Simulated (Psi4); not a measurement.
# C2H3F (SMILES C=CF): BLYP/def2-TZVP

What is the vertical singlet–triplet gap of C2H3F at BLYP/def2-TZVP? 

The results are computed with Psi4 1.11.

2 further runs of the same task are left out: 2 set aside as unsound or not needed.

**Experimental background.**

From NIST CCCBDB, for the gas: dipole moment 1.43 D.

The runs below are set against these values where they give the same quantity.

## 1. The structure to begin with

C2H3F has 6 atoms, charge 0, and is taken as a singlet. SMILES: `C=CF`. The coordinates come from a PBE0-D4/def2-TZVP relaxation.

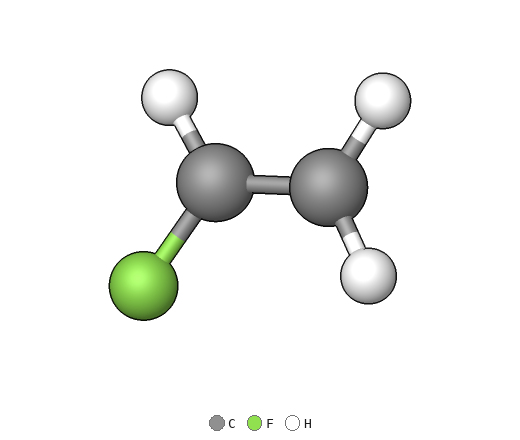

The structure, seen from a chosen angle (carbon grey, fluorine green, hydrogen white).

## 2. Energy and gradient at BLYP/def2-TZVP

File input.dat:

```
memory 1.6 GB

molecule m {
  0 1
  C
  C 1 r2
  F 2 r3 1 a3
  H 1 r4 2 a4 3 d4
  H 1 r5 4 a5 2 d5
  H 2 r6 1 a6 5 d6

  r2 = 1.316471
  r3 = 1.336209
  a3 = 122.33772
  r4 = 1.082293
  a4 = 121.56065
  d4 = 0.00027
  r5 = 1.080935
  a5 = 119.1985
  d5 = -179.996
  r6 = 1.084335
  a6 = 125.68503
  d6 = 0.00785
  symmetry c1
}

set {
  basis def2-TZVP
  puream true
  e_convergence 1e-09
  d_convergence 1e-08
  scf_type pk
  dft_radial_points 99
  dft_spherical_points 590
}

result, w = gradient('blyp', return_wfn=True)
oeprop(w, 'MULLIKEN_CHARGES', 'QUADRUPOLE', 'DIPOLE')
```

Launch:

```console
$ psi4 -n 1 input.dat output.dat
```

output.dat:

```text
Psi4 1.11 release

gradient() will perform analytic gradient computation.

   => Loading Basis Set <=

    Name: DEF2-TZVP
    Role: ORBITAL
    Keyword: BASIS

         ---------------------------------------------------------
                                   SCF
                              RKS Reference
                        1 Threads,   1525 MiB Core
         ---------------------------------------------------------

  ==> Geometry <==

    Molecular point group: c1
    Full point group: C1

    Geometry (in Angstrom), charge = 0, multiplicity = 1:

       Center              X                  Y                   Z               Mass
    ------------   -----------------  -----------------  -----------------  -----------------
         C            0.000005339065     0.446308686599    -1.200489800260    12.000000000000
         C            0.000005339065     0.446308686599     0.115981199740    12.000000000000
         F            0.000005339065    -0.682667479890     0.830731021132    18.998403162730
         H            0.000000993265    -0.475898675948    -1.766962851952     1.007825032230
         H           -0.000056090948     1.389504492219    -1.728506980580     1.007825032230
         H           -0.000172691121     1.327044553023     0.748505265785     1.007825032230

  Running in c1 symmetry.

  Rotational constants: A =      2.20261  B =      0.35701  C =      0.30722 [cm^-1]
  Rotational constants: A =  66032.71088  B =  10702.89656  C =   9210.08249 [MHz]
  Nuclear repulsion =   67.793301165398759

  Charge       = 0
  Multiplicity = 1
  Electrons    = 24
  Nalpha       = 12
  Nbeta        = 12

  ==> Algorithm <==

  SCF Algorithm Type is PK.
  DIIS enabled.
  MOM disabled.
  Fractional occupation disabled.
  Guess Type is SAD.
  Energy threshold   = 1.00e-09
  Density threshold  = 1.00e-08
  Integral threshold = 1.00e-12

  ==> Primary Basis <==

  Basis Set: DEF2-TZVP
    Blend: DEF2-TZVP
    Number of shells: 45
    Number of basis functions: 111
    Number of Cartesian functions: 126
    Spherical Harmonics?: true
    Max angular momentum: 3

  ==> DFT Potential <==

   => LibXC <=

    Version 7.1.2

   => Composite Functional: BLYP <=

    BLYP GGA Exchange-Correlation Functional

    Deriv               =              1
    GGA                 =           TRUE
    Meta                =          FALSE

    Exchange Hybrid     =          FALSE
    MP2 Hybrid          =          FALSE

   => Exchange Functionals <=

    1.0000     XC_GGA_X_B88

   => Correlation Functionals <=

    1.0000     XC_GGA_C_LYP

   => LibXC Density Thresholds  <==

    XC_GGA_C_LYP:  1.00E-14
    XC_GGA_X_B88:  1.00E-15

   => Molecular Quadrature <=

    Radial Scheme          =       TREUTLER
    Pruning Scheme         =           NONE
    Nuclear Scheme         =       TREUTLER

    Blocking Scheme        =         OCTREE
    BS radius alpha        =              1
    Pruning alpha          =              1
    Radial Points          =             99
    Spherical Points       =            590
    Total Points           =         335939
    Total Blocks           =           2455
    Max Points             =            256
    Max Functions          =            110
    Weights Tolerance      =       1.00E-15

  ==> Integral Setup <==

  Using in-core PK algorithm.
   Calculation information:
      Number of atoms:                   6
      Number of AO shells:              45
      Number of primitives:             78
      Number of atomic orbitals:       126
      Number of basis functions:       111

      Integral cutoff                 1.00e-12
      Number of threads:                 1

  Performing in-core PK
  Using 38644872 doubles for integral storage.
  We computed 513336 shell quartets total.
  Whereas there are 536130 unique shell quartets.

  ==> DiskJK: Disk-Based J/K Matrices <==

    J tasked:                  Yes
    K tasked:                   No
    wK tasked:                  No
    Memory [MiB]:             1029
    Schwarz Cutoff:          1E-12

  Cached 11.1% of DFT collocation blocks in 0.097 [GiB].

  Minimum eigenvalue in the overlap matrix is 1.8363292154E-04.
  Reciprocal condition number of the overlap matrix is 2.6776856601E-05.
    Using symmetric orthogonalization.

  ==> Pre-Iterations <==

  SCF Guess: Superposition of Atomic Densities via on-the-fly atomic UHF (no occupation information).

   -------------------------
    Irrep   Nso     Nmo
   -------------------------
     A        111     111
   -------------------------
    Total     111     111
   -------------------------

  ==> Iterations <==

                        Total Energy        Delta E     RMS |[F,P]|

   @RKS iter SAD:  -177.39376044520000   -1.77394e+02   0.00000e+00
   @RKS iter   1:  -177.47477735454353   -8.10169e-02   7.96755e-03 DIIS/ADIIS
   @RKS iter   2:  -176.98167276500303    4.93105e-01   1.05568e-02 DIIS/ADIIS
   @RKS iter   3:  -177.82865413675214   -8.46981e-01   2.44571e-03 DIIS/ADIIS
   @RKS iter   4:  -177.84450471195166   -1.58506e-02   1.68734e-03 DIIS/ADIIS
   @RKS iter   5:  -177.85875381967719   -1.42491e-02   2.70578e-04 DIIS/ADIIS
   @RKS iter   6:  -177.85908204063543   -3.28221e-04   1.33207e-04 DIIS/ADIIS
   @RKS iter   7:  -177.85916865151424   -8.66109e-05   2.01103e-05 DIIS
   @RKS iter   8:  -177.85917149697570   -2.84546e-06   2.63910e-06 DIIS
   @RKS iter   9:  -177.85917154510327   -4.81276e-08   4.18537e-07 DIIS
   @RKS iter  10:  -177.85917154637221   -1.26894e-09   6.31644e-08 DIIS
   @RKS iter  11:  -177.85917154639731   -2.50964e-11   8.91775e-09 DIIS
  Energy and wave function converged.

  ==> Post-Iterations <==

   Electrons on quadrature grid:
      Ntotal   =   24.0000000024 ; deviation = 2.449e-09

    Orbital Energies [Eh]
    ---------------------

    Doubly Occupied:

       1A    -24.296829     2A     -9.988433     3A     -9.906142
       4A     -1.122642     5A     -0.695649     6A     -0.546760
       7A     -0.475591     8A     -0.431262     9A     -0.404478
      10A     -0.363612    11A     -0.321807    12A     -0.233353

    Virtual:

      13A     -0.025186    14A      0.042614    15A      0.057918
      16A      0.069902    17A      0.100994    18A      0.163413
      19A      0.182377    20A      0.184144    21A      0.249478
      22A      0.265253    23A      0.279121    24A      0.302142
      25A      0.365552    26A      0.389303    27A      0.418506
      28A      0.484737    29A      0.494733    30A      0.506973
      31A      0.601993    32A      0.615145    33A      0.670703
      34A      0.691120    35A      0.731297    36A      0.826957
      37A      0.841562    38A      0.915456    39A      0.936663
      40A      1.045498    41A      1.049116    42A      1.141711
      43A      1.185126    44A      1.301801    45A      1.320088
      46A      1.448017    47A      1.482864    48A      1.512294
      49A      1.594407    50A      1.642730    51A      1.672419
      52A      1.727419    53A      1.742582    54A      1.838446
      55A      1.887286    56A      1.986742    57A      2.091759
      58A      2.117206    59A      2.217724    60A      2.230635
      61A      2.280055    62A      2.338693    63A      2.400911
      64A      2.466132    65A      2.477442    66A      2.533332
      67A      2.635132    68A      2.688317    69A      2.698886
      70A      2.746779    71A      2.856633    72A      2.873717
      73A      2.948495    74A      2.977634    75A      2.981131
      76A      2.995384    77A      3.059537    78A      3.116661
      79A      3.188726    80A      3.246566    81A      3.279086
      82A      3.328032    83A      3.387123    84A      3.474331
      85A      3.530142    86A      3.686437    87A      3.801249
      88A      3.806912    89A      4.003589    90A      4.069240
      91A      4.250301    92A      4.259131    93A      4.445527
      94A      4.519772    95A      4.758467    96A      5.153081
      97A      6.737357    98A      6.742026    99A      6.843744
     100A      6.880367   101A      7.096818   102A      7.232634
     103A      7.309062   104A      8.164736   105A      8.233948
     106A      8.594308   107A      8.704406   108A      8.819570
     109A     21.717660   110A     22.414790   111A     56.582047

    Final Occupation by Irrep:
              A
    DOCC [    12 ]
    NA   [    12 ]
    NB   [    12 ]

  @RKS Final Energy:  -177.85917154639731

   => Energetics <=

    Nuclear Repulsion Energy =             67.7933011653987592
    One-Electron Energy =                -377.6483925383436713
    Two-Electron Energy =                 154.3703708570420758
    DFT Exchange-Correlation Energy =     -22.3744510304944697
    Empirical Dispersion Energy =           0.0000000000000000
    VV10 Nonlocal Energy =                  0.0000000000000000
    Total Energy =                       -177.8591715463973060

Computation Completed

Properties will be evaluated at   0.000000,   0.000000,   0.000000 [a0]

Properties computed using the SCF density matrix

 Multipole Moments:

 ------------------------------------------------------------------------------------
     Multipole            Electronic (a.u.)      Nuclear  (a.u.)        Total (a.u.)
 ------------------------------------------------------------------------------------

 L = 1.  Multiply by 2.5417464519 to convert [e a0] to [Debye]
 Dipole X            :          0.0001426           -0.0002186           -0.0000759
 Dipole Y            :         -2.3093004            2.7445386            0.4352383
 Dipole Z            :          3.1401355           -3.3588691           -0.2187336
 Magnitude           :                                                    0.4871106

 ------------------------------------------------------------------------------------

	total time  =         12 seconds =       0.20 minutes

         ------------------------------------------------------------
                                   SCF GRAD
         ------------------------------------------------------------

  ==> Geometry <==

    Molecular point group: c1
    Full point group: C1

    Geometry (in Angstrom), charge = 0, multiplicity = 1:

       Center              X                  Y                   Z               Mass
    ------------   -----------------  -----------------  -----------------  -----------------
         C            0.000005339065     0.446308686599    -1.200489800260    12.000000000000
         C            0.000005339065     0.446308686599     0.115981199740    12.000000000000
         F            0.000005339065    -0.682667479890     0.830731021132    18.998403162730
         H            0.000000993265    -0.475898675948    -1.766962851952     1.007825032230
         H           -0.000056090948     1.389504492219    -1.728506980580     1.007825032230
         H           -0.000172691121     1.327044553023     0.748505265785     1.007825032230

  Nuclear repulsion =   67.793301165398759

  ==> Basis Set <==

  Basis Set: DEF2-TZVP
    Blend: DEF2-TZVP
    Number of shells: 45
    Number of basis functions: 111
    Number of Cartesian functions: 126
    Spherical Harmonics?: true
    Max angular momentum: 3

  ==> DirectJKGrad: Integral-Direct SCF Gradients <==

    Gradient:                    1
    J tasked:                  Yes
    K tasked:                   No
    wK tasked:                  No
    Integrals threads:           1
    Schwarz Cutoff:          1E-12

  ==> DFT Potential <==

   => LibXC <=

    Version 7.1.2

   => Composite Functional: BLYP <=

    BLYP GGA Exchange-Correlation Functional

    Deriv               =              1
    GGA                 =           TRUE
    Meta                =          FALSE

    Exchange Hybrid     =          FALSE
    MP2 Hybrid          =          FALSE

   => Exchange Functionals <=

    1.0000     XC_GGA_X_B88

   => Correlation Functionals <=

    1.0000     XC_GGA_C_LYP

   => LibXC Density Thresholds  <==

    XC_GGA_C_LYP:  1.00E-14
    XC_GGA_X_B88:  1.00E-15

   => Molecular Quadrature <=

    Radial Scheme          =       TREUTLER
    Pruning Scheme         =           NONE
    Nuclear Scheme         =       TREUTLER

    Blocking Scheme        =         OCTREE
    BS radius alpha        =              1
    Pruning alpha          =              1
    Radial Points          =             99
    Spherical Points       =            590
    Total Points           =         335939
    Total Blocks           =           2455
    Max Points             =            256
    Max Functions          =            110
    Weights Tolerance      =       1.00E-15

  -Total Gradient:
     Atom            X                  Y                   Z
    ------   -----------------  -----------------  -----------------
       1        0.000000650322    -0.000780204081     0.010608315434
       2        0.000012832102    -0.013827855949    -0.000779411341
       3       -0.000003238637     0.018023207128    -0.012358576003
       4       -0.000003390616     0.002611400517     0.002407884766
       5       -0.000000558143    -0.002743477315     0.002494765888
       6       -0.000006281748    -0.003269998958    -0.002383401882

	total time  =          6 seconds =       0.10 minutes

Properties will be evaluated at   0.000000,   0.000000,   0.000000 [a0]
OEProp: No title given, name of density matrix used for the following properties is 'SCF density'

 Multipole Moments:

 ------------------------------------------------------------------------------------
     Multipole            Electronic (a.u.)      Nuclear  (a.u.)        Total (a.u.)
 ------------------------------------------------------------------------------------

 L = 1.  Multiply by 2.5417464519 to convert [e a0] to [Debye]
 Dipole X            :          0.0001426           -0.0002186           -0.0000759
 Dipole Y            :         -2.3093004            2.7445386            0.4352383
 Dipole Z            :          3.1401355           -3.3588691           -0.2187336
 Magnitude           :                                                    0.4871106

 L = 2.  Multiply by 1.3450342976 to convert [e a0^2] to [Debye ang]
 Quadrupole XX       :        -14.3086706            0.0000001          -14.3086705
 Quadrupole XY       :          0.0009080           -0.0011134           -0.0002055
 Quadrupole XZ       :          0.0001082           -0.0001032            0.0000050
 Quadrupole YY       :        -49.8816940           37.5063970          -12.3752971
 Quadrupole YZ       :         31.4169096          -30.6245386            0.7923710
 Quadrupole ZZ       :        -89.6696533           77.1669431          -12.5027102
 Traceless XX        :         36.9780021          -38.2244466           -1.2464446
 Traceless YY        :          1.4049786           -0.7180498            0.6869289
 Traceless ZZ        :        -38.3829807           38.9424964            0.5595157

 ------------------------------------------------------------------------------------
  Mulliken Charges: (a.u.)
   Center  Symbol    Alpha    Beta     Spin     Total
       1     C     3.12872  3.12872  0.00000 -0.25744
       2     C     2.93597  2.93597  0.00000  0.12806
       3     F     4.59132  4.59132  0.00000 -0.18264
       4     H     0.44285  0.44285  0.00000  0.11430
       5     H     0.44522  0.44522  0.00000  0.10956
       6     H     0.45592  0.45592  0.00000  0.08816

   Total alpha = 12.00000, Total beta = 12.00000, Total charge = -0.00000

    Psi4 run time: 0:00:18.20
```

It took 19 s on 1 thread of Intel Xeon 6975P-C (Granite Rapids), shared host; peak memory 0.62 GiB.

[end of part 1 of 2]
